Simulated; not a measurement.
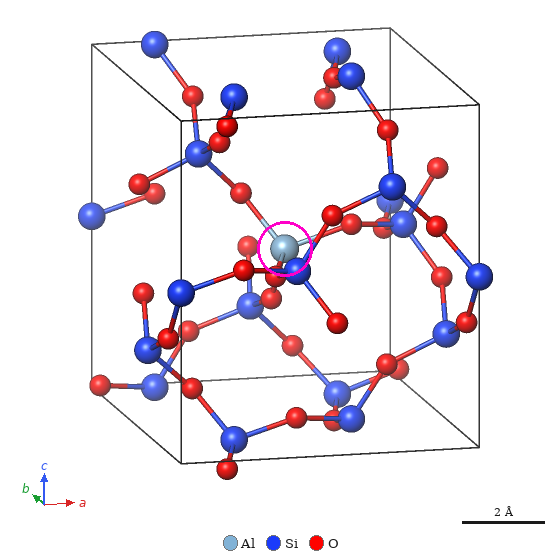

Drawn in the ball-and-stick manner and seen slightly off an axis. The supercell is outlined; an atom on or near a face, edge or corner is repeated at each equivalent position. The host is SiO2, in a cell of 36 sites, and the cell is neutral. A ring marks the defect's site.

**Which defect is modelled here, and what are its neighbours?**

Aluminium on a silicon site (a substitutional impurity). It is bonded to four O in a tetrahedral arrangement at about 1.7 Å.

Setup: unnamed code, DFT PBE, scalar-relativistic, plane waves, PAW; an energy cutoff of 420 eV, a 2×2×2 grid in reciprocal space, Gaussian smearing of 0.01 eV, collinear spins.

**Does the defect leave unpaired spin?**

Yes, a net moment of 1.0 μB per cell in this solution.

The atoms were relaxed in the host's cell with DFT PBE, scalar-relativistic, plane waves, PAW.

The PBE relaxation behind this (36 atoms in its input) took 5.6 min of wall time on 4 threads of Arm Neoverse V1, with a peak memory of 1.6 GiB. The machine was shared with other jobs. The program was a development build.
